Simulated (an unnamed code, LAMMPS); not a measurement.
# Glassy 85GeO2-15Al2O3 (mol %) (86 atoms): where an added charge goes

Aim: add and remove one electron in glassy 85GeO2-15Al2O3 (mol %) (86 atoms), with atoms held and relaxed, and read trapping energy and localisation.

Program: the unnamed code. Level of theory: Kohn-Sham DFT, LDA, PAW (set soft_1), plane waves. Results are calculated unless marked as measured.

**1. The structure**

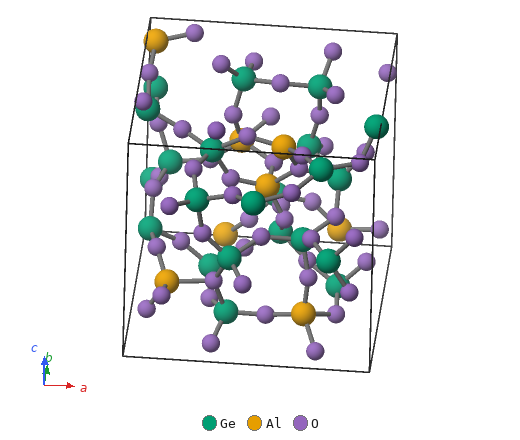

The cell as given, slightly off an axis (germanium teal, aluminium orange, oxygen purple). Bonds to atoms that aren't drawn are left out. Some periodic images of atoms are drawn too.

The cell holds 86 atoms: 22 Ge, 8 Al and 56 O. Cell: a = 10.611 Å, b = 10.611 Å, c = 10.611 Å, α = 90.0°, β = 90.0°, γ = 90.0°. 86 atoms (22 Ge, 8 Al, 56 O) placed at random at 3.55 g/cm³, melted at 4000 K for 10 ps at fixed volume with the Morse and Coulomb pair potential with partial charges (Pedone, Malavasi, Menziani, Cormack and Segre, J. Phys. Chem. B 110, 11780 (2006)). Quenched from 4000 K to 300 K at 25 K/ps and fixed volume, held 10 ps at zero pressure, then minimised at fixed cell.

What the set-up can't give: The quench rate of 25 K/ps is many orders above laboratory rates, so the cell is likely richer in defects and strain than a real sample. The network of bonds at the start is that of the classical potential that made the cell, and needn't be the one that DFT or experiment would give. Sampling is at Γ alone, for a cell whose shortest periodic width is 11 Å.

**2. Single point at the start**

The forces at the start show how far the geometry lies from a minimum of this functional.

input.yaml reads:

```yaml
crystal:
  lattice:
    - [10.61135, 0.0, 0.0]
    - [0.0, 10.61135, 0.0]
    - [0.0, 0.0, 10.61135]
  atoms:
    - { symbol: Ge, position: [0.69156, 0.32319, 0.40961] }
    - { symbol: Ge, position: [0.30409, 0.47016, 0.71458] }
    - { symbol: Ge, position: [0.82227, 0.5285, 0.08053] }
    - { symbol: Ge, position: [0.51128, 0.00944, 0.75289] }
    - { symbol: Ge, position: [0.02603, 0.97174, 0.25878] }
    - { symbol: Ge, position: [0.71373, 0.73376, 0.88639] }
    - { symbol: Ge, position: [0.97924, 0.3131, 0.96774] }
    - { symbol: Ge, position: [0.6714, 0.79343, 0.56889] }
    - { symbol: Ge, position: [0.81803, 0.05527, 0.47677] }
    - { symbol: Ge, position: [0.3916, 0.28126, 0.07275] }
    - { symbol: Ge, position: [0.05792, 0.51592, 0.29996] }
    - { symbol: Ge, position: [0.77127, 0.16102, 0.84096] }
    - { symbol: Ge, position: [0.81761, 0.53656, 0.57792] }
    - { symbol: Ge, position: [0.40338, 0.75558, 0.88691] }
    - { symbol: Ge, position: [0.03052, 0.5856, 0.81856] }
    - { symbol: Ge, position: [0.30227, 0.57017, 0.11121] }
    - { symbol: Ge, position: [0.03068, 0.96814, 0.69235] }
    - { symbol: Ge, position: [0.53347, 0.93523, 0.24748] }
    - { symbol: Ge, position: [0.11439, 0.75397, 0.47592] }
    - { symbol: Ge, position: [0.57799, 0.62167, 0.26242] }
    - { symbol: Ge, position: [0.2709, 0.17261, 0.6538] }
    - { symbol: Ge, position: [0.4059, 0.19488, 0.37805] }
    - { symbol: Al, position: [0.39937, 0.77438, 0.587] }
    - { symbol: Al, position: [0.70743, 0.2543, 0.10263] }
    - { symbol: Al, position: [0.32684, 0.99043, 0.01127] }
    - { symbol: Al, position: [0.15292, 0.23523, 0.2227] }
    - { symbol: Al, position: [0.03399, 0.87498, 0.96608] }
    - { symbol: Al, position: [0.59775, 0.42012, 0.78071] }
    - { symbol: Al, position: [0.52687, 0.52962, 0.52667] }
    - { symbol: Al, position: [0.78959, 0.97398, 0.08026] }
    - { symbol: O, position: [0.72345, 0.92546, 0.49469] }
    - { symbol: O, position: [0.55543, 0.70446, 0.90846] }
    - { symbol: O, position: [0.92185, 0.04384, 0.60089] }
    - { symbol: O, position: [0.68389, 0.29806, 0.81915] }
    - { symbol: O, position: [0.24207, 0.31894, 0.71099] }
    - { symbol: O, position: [0.0223, 0.72129, 0.90656] }
    - { symbol: O, position: [0.17931, 0.57988, 0.21108] }
    - { symbol: O, position: [0.71205, 0.77385, 0.72915] }
    - { symbol: O, position: [0.05684, 0.82667, 0.61215] }
    - { symbol: O, position: [0.31308, 0.41916, 0.04997] }
    - { symbol: O, position: [0.0648, 0.84482, 0.34952] }
    - { symbol: O, position: [0.9068, 0.0449, 0.34225] }
    - { symbol: O, position: [0.02097, 0.46198, 0.92589] }
    - { symbol: O, position: [0.0596, 0.60465, 0.43752] }
    - { symbol: O, position: [0.07227, 0.25164, 0.07925] }
    - { symbol: O, position: [0.7808, 0.67933, 0.51477] }
    - { symbol: O, position: [0.38005, 0.49552, 0.57214] }
    - { symbol: O, position: [0.34046, 0.25066, 0.23333] }
    - { symbol: O, position: [0.42916, 0.923, 0.87217] }
    - { symbol: O, position: [0.16902, 0.05244, 0.68781] }
    - { symbol: O, position: [0.601, 0.51483, 0.38384] }
    - { symbol: O, position: [0.29591, 0.1819, 0.49349] }
    - { symbol: O, position: [0.44661, 0.4532, 0.79936] }
    - { symbol: O, position: [0.27463, 0.77077, 0.49116] }
    - { symbol: O, position: [0.42534, 0.93156, 0.12648] }
    - { symbol: O, position: [0.65609, 0.49046, 0.64332] }
    - { symbol: O, position: [0.75345, 0.85029, 0.9859] }
    - { symbol: O, position: [0.81519, 0.42012, 0.46903] }
    - { symbol: O, position: [0.96898, 0.95622, 0.83951] }
    - { symbol: O, position: [0.09821, 0.35994, 0.30854] }
    - { symbol: O, position: [0.73517, 0.18914, 0.49575] }
    - { symbol: O, position: [0.92192, 0.22498, 0.84555] }
    - { symbol: O, position: [0.41807, 0.13131, 0.71155] }
    - { symbol: O, position: [0.14406, 0.07802, 0.25055] }
    - { symbol: O, position: [0.91892, 0.55361, 0.7006] }
    - { symbol: O, position: [0.67447, 0.99053, 0.19108] }
    - { symbol: O, position: [0.50464, 0.90426, 0.62983] }
    - { symbol: O, position: [0.55174, 0.28578, 0.06814] }
    - { symbol: O, position: [0.66255, 0.05308, 0.78661] }
    - { symbol: O, position: [0.93485, 0.54006, 0.19515] }
    - { symbol: O, position: [0.83051, 0.36562, 0.04413] }
    - { symbol: O, position: [0.17442, 0.55761, 0.75052] }
    - { symbol: O, position: [0.72107, 0.28348, 0.25702] }
    - { symbol: O, position: [0.36611, 0.72357, 0.73558] }
    - { symbol: O, position: [0.76902, 0.12638, 0.00703] }
    - { symbol: O, position: [0.52527, 0.29323, 0.4284] }
    - { symbol: O, position: [0.31563, 0.6795, 0.99486] }
    - { symbol: O, position: [0.69215, 0.58348, 0.15735] }
    - { symbol: O, position: [0.78782, 0.59691, 0.93428] }
    - { symbol: O, position: [0.95463, 0.93563, 0.11418] }
    - { symbol: O, position: [0.34384, 0.1489, 0.99894] }
    - { symbol: O, position: [0.56498, 0.78103, 0.29082] }
    - { symbol: O, position: [0.43625, 0.58049, 0.20041] }
    - { symbol: O, position: [0.47312, 0.05161, 0.34363] }
    - { symbol: O, position: [0.1861, 0.92381, 0.98665] }
    - { symbol: O, position: [0.53718, 0.69426, 0.5411] }
kpoints:
  mp_grid: { grid: [1, 1, 1] }
hamiltonian:
  xc: lda
  pseudopotentials: { kind: paw, paw: { folder: soft_1 }, xc_functional: pbe }
scf:
  occupations: { method: fixed }
output:
  forces: true
```

Run with:

```console
> dft run input.yaml --threads 4 --pin off --max-ram 8192MiB --backend cpu --events-out ev --progress --plain --runs-dir out
```

Numbers of over 12 decimals in the logs are rounded to 6 here.

What it wrote:

```text
[...]
Pseudopotentials: kind: paw
Pseudopotential: Ge, paw, valence charge 14, recommended cutoff 420 eV (normal), soft_1/Ge.paw
Pseudopotential: Al, paw, valence charge 3, recommended cutoff 420 eV (normal), soft_1/Al.paw
Pseudopotential: O, paw, valence charge 6, recommended cutoff 420 eV (normal), soft_1/O.paw
[... 3 lines on functional and potentials left out ...]
Crystal: 86 atoms, lattice volume = 1194.846 Å³
Basis set: ecut = 420 eV, 23439 PW (Γ)
Bands: 420, of which v1, the nominal top of the filled ones, is band 334 counted from 1 (333 counted from 0)
Symmetry: 1 space group operations
Space group: P1 (ITA 1), of the structure as read, at distance tolerance 1.1e-4 Å
k-points: 1
[... 10 lines on functional and potentials left out ...]
Initial density: superposition of atomic densities (chi_scale 0.1, normalization cell, long waves kept (reshape's long-wave potential 0.24 eV rms))
Initial wavefunctions: pseudopotential atomic-orbital guess
[...]
SCF iter   1: F=—  HF=-127987.104644 eV  |F-HF|=—  |Δ(HF+E_count)|=         —  Δρ=1.03e-1  dr2=9.52e1  ethr=3.10e-3  ⟨swp⟩=5.0  Hψ=1299  notcnv=0  defer=82
preconditioner: auto → Resta (q_TF=auto, 2.476 Å⁻¹)  ε∞=2.6  [insulator: Δε(μ)=3.556 eV  Ē_g=21.641 eV  n_scr=304 (ndim 8)  ℏωp=27.8 eV  f_vac=0.105  ε∞_Penn≈2.6]
[...]
SCF iter  11: F=—  HF=-127954.762450 eV  |F-HF|=—  |Δ(HF+E_count)|=   1.71e-6  Δρ=7.15e-6  dr2=5.56e-7  ethr=2.28e-10  ⟨swp⟩=2.0  Hψ=676  notcnv=0  defer=79
SCF iter  12: F=-127954.762450 eV  HF=-127954.762450 eV  |F-HF|=2.89e-8  |Δ(HF+E_count)|=   4.22e-8  Δρ=1.87e-6  dr2=4.92e-8  ethr=1.50e-11  ⟨swp⟩=4.0  Hψ=1498  notcnv=0
SCF 1 converged in 12 iterations: F = -127954.762450 eV  dr2 = 4.92e-8
[...]
SCF converged after 12 iterations
Free energy (F): -127954.762450 eV
Harris-Foulkes:  -127954.762450 eV  (|F-HF|=2.89e-8)
Internal energy: -127954.762450 eV  (E = F + TS)
E sigma→0 (E₀):  -127954.762450 eV
Fermi energy:    3.660248 eV
--- Per-component energies (eV) ---
[...]
Σ components = -127954.762450   (vs F -127954.762450, Δ=0.00e0)
--- Forces (eV/Å), atoms counted from 1 ---
  atom   1  Ge    -0.37105038    -0.71484842    -1.26712310
  atom   2  Ge     1.58324120    -0.27302016    -0.36357459
  atom   3  Ge    -0.05604346     0.56287831     0.70041626
  atom   4  Ge    -0.68287203    -0.81631892    -0.40583966
[...]
atom  86  O     -0.38557525     0.62607727    -0.50281194
  max |Σ_I F_I| component: 1.59e-4 eV/Å
```

The job ended after 14 s (4 threads of Arm Neoverse V2, shared host; peak memory 1.4 GiB).

The r.m.s. force at the start is 0.70 eV/Å.

**3. Relaxation**

With the cell held, the atoms are moved downhill towards a nearby minimum.

input.yaml reads:

```yaml
crystal:
  lattice:
    - [10.61135, 0.0, 0.0]
    - [0.0, 10.61135, 0.0]
    - [0.0, 0.0, 10.61135]
  atoms:
    [... the 86 atom lines of step 2 ...]
kpoints:
  mp_grid: { grid: [1, 1, 1] }
hamiltonian:
  xc: lda
  pseudopotentials: { kind: paw, paw: { folder: soft_1 }, xc_functional: pbe }
scf:
  occupations: { method: fixed }
output:
  forces: true
relax:
  f_tol: 0.05
  max_steps: 120
```

What it wrote:

```text
[...]
Crystal: 86 atoms, lattice volume = 1194.846 Å³
Basis set: ecut = 420 eV, 23439 PW (Γ)
Bands: 420, of which v1, the nominal top of the filled ones, is band 334 counted from 1 (333 counted from 0)
Symmetry: 1 space group operations
[...]
k-points: 1
[...]
SCF iter   1: F=—  HF=-127987.104644 eV  |F-HF|=—  |Δ(HF+E_count)|=         —  Δρ=1.03e-1  dr2=9.52e1  ethr=3.10e-3  ⟨swp⟩=5.0  Hψ=1299  notcnv=0  defer=82
[...]
SCF iter   8: F=—  HF=-127954.762438 eV  |F-HF|=—  |Δ(HF+E_count)|=   3.35e-4  Δρ=9.47e-5  dr2=9.28e-5  ethr=5.14e-8  ⟨swp⟩=2.0  Hψ=616  notcnv=0  defer=84
SCF iter   9: F=-127954.762435 eV  HF=-127954.762449 eV  |F-HF|=1.48e-5  |Δ(HF+E_count)|=   1.17e-5  Δρ=5.05e-5  dr2=2.62e-5  ethr=9.36e-9  ⟨swp⟩=4.0  Hψ=1258  notcnv=0
SCF 1 converged in 9 iterations: F = -127954.762435 eV  dr2 = 2.62e-5
[...]
relax step   1: F+E_penalty+E_count = -127954.76243462 eV  Δ(F+E_penalty+E_count) = +0.000e0 eV  max|allowed force component| = 2.100e0 eV/Å  Δτ_max = 0.0000 Å  (9 SCF iters, dr2 threshold 6.25e-5 eV, accepted)
[...]
relax step   2: F+E_penalty+E_count = -127957.08053127 eV  Δ(F+E_penalty+E_count) = -2.318e0 eV  max|allowed force component| = 1.558e0 eV/Å  Δτ_max = 0.1054 Å  (7 SCF iters, dr2 threshold 1.00e-4 eV, accepted)
[...]
relax step   3: F+E_penalty+E_count = -127958.90566719 eV  Δ(F+E_penalty+E_count) = -1.825e0 eV  max|allowed force component| = 3.912e-1 eV/Å  Δτ_max = 0.1951 Å  (7 SCF iters, dr2 threshold 1.00e-4 eV, accepted)
relax step   4: F+E_penalty+E_count = -127959.43443152 eV  Δ(F+E_penalty+E_count) = -5.288e-1 eV  max|allowed force component| = 3.512e-1 eV/Å  Δτ_max = 0.2000 Å  (8 SCF iters, dr2 threshold 9.65e-6 eV, accepted)
relax step   5: F+E_penalty+E_count = -127959.79908394 eV  Δ(F+E_penalty+E_count) = -3.647e-1 eV  max|allowed force component| = 2.607e-1 eV/Å  Δτ_max = 0.2000 Å  (8 SCF iters, dr2 threshold 7.78e-6 eV, accepted)
relax step   6: F+E_penalty+E_count = -127959.99380406 eV  Δ(F+E_penalty+E_count) = -1.947e-1 eV  max|allowed force component| = 4.140e-1 eV/Å  Δτ_max = 0.2000 Å  (7 SCF iters, dr2 threshold 3.75e-5 eV, accepted)
relax step   7: F+E_penalty+E_count = -127960.19851259 eV  Δ(F+E_penalty+E_count) = -2.047e-1 eV  max|allowed force component| = 2.747e-1 eV/Å  Δτ_max = 0.1952 Å  (6 SCF iters, dr2 threshold 9.44e-5 eV, accepted)
relax step   8: F+E_penalty+E_count = -127960.38846485 eV  Δ(F+E_penalty+E_count) = -1.900e-1 eV  max|allowed force component| = 2.486e-1 eV/Å  Δτ_max = 0.2000 Å  (7 SCF iters, dr2 threshold 3.32e-5 eV, accepted)
relax step   9: F+E_penalty+E_count = -127960.40975769 eV  Δ(F+E_penalty+E_count) = -2.129e-2 eV  max|allowed force component| = 6.246e-1 eV/Å  Δτ_max = 0.1910 Å  (7 SCF iters, dr2 threshold 2.72e-5 eV, accepted)
relax step  10: F+E_penalty+E_count = -127960.51325827 eV  Δ(F+E_penalty+E_count) = -1.035e-1 eV  max|allowed force component| = 1.769e-1 eV/Å  Δτ_max = 0.2000 Å  (7 SCF iters, dr2 threshold 1.00e-4 eV, accepted)
relax step  11: F+E_penalty+E_count = -127960.52738509 eV  Δ(F+E_penalty+E_count) = -1.413e-2 eV  max|allowed force component| = 3.625e-1 eV/Å  Δτ_max = 0.2000 Å  (9 SCF iters, dr2 threshold 2.51e-6 eV, accepted)
relax step  12: F+E_penalty+E_count = -127960.54917729 eV  Δ(F+E_penalty+E_count) = -2.179e-2 eV  max|allowed force component| = 1.668e-1 eV/Å  Δτ_max = 0.0707 Å  (6 SCF iters, dr2 threshold 1.05e-5 eV, accepted)
relax step  13: F+E_penalty+E_count = -127960.55344617 eV  Δ(F+E_penalty+E_count) = -4.269e-3 eV  max|allowed force component| = 3.162e-2 eV/Å  Δτ_max = 0.0511 Å  (6 SCF iters, dr2 threshold 5.89e-6 eV, accepted)
[...]
relax step  14: F+E_penalty+E_count = -127960.55344680 eV  Δ(F+E_penalty+E_count) = -6.222e-7 eV  max|allowed force component| = 3.171e-2 eV/Å  Δτ_max = 0.0000 Å  (4 SCF iters, accepted)
SCF converged after 4 iterations
Free energy (F): -127960.553447 eV
[...]
Internal energy: -127960.553447 eV  (E = F + TS)
E sigma→0 (E₀):  -127960.553447 eV
Fermi energy:    3.616629 eV
[...]
Σ components = -127960.553447   (vs F -127960.553447, Δ=0.00e0)
--- Forces (eV/Å), atoms counted from 1 ---
  atom   1  Ge     0.00632352    -0.01240049    -0.00541656
  atom   2  Ge     0.00347590     0.01057317     0.01490786
  atom   3  Ge    -0.01102029     0.00659555     0.00271796
  atom   4  Ge    -0.00428423    -0.00976656    -0.00313954
[...]
atom  86  O      0.00078466     0.00690050     0.03171206
  max |Σ_I F_I| component: 1.56e-4 eV/Å
--- Relaxed structure (14 steps of the walk, 14 accepted, 0 SCFs on fresh bases) ---
  F+E_penalty+E_count = -127960.55344680 eV   max|allowed force component| = 3.171e-2 eV/Å
  atoms:
    - { symbol: Ge, position: [0.695149, 0.261860, 0.432920] }
    - { symbol: Ge, position: [0.287739, 0.469171, 0.705359] }
    - { symbol: Ge, position: [0.814101, 0.548451, 0.105406] }
    - { symbol: Ge, position: [0.509432, 0.025103, 0.760476] }
[...]
- { symbol: O, position: [0.553056, 0.706835, 0.563240] }
```

It took 2.1 min on 4 threads; peak memory 1.4 GiB; 7.8 min of CPU time.

The relaxation converged after 14 steps, 5.79 eV below its start, with a largest force component of 0.032 eV/Å.

(Part 1 of 4 ends here.)

[Logs are printed without paths, hosts, clocks, repeated set-up lines and the standing remarks that a program may print on its own settings, such as how far it seeks lower states.]

[Hosts, paths, dates, database ids (printed as entryN), source tags and the programs' standing remarks are cut or masked in the printed files.]
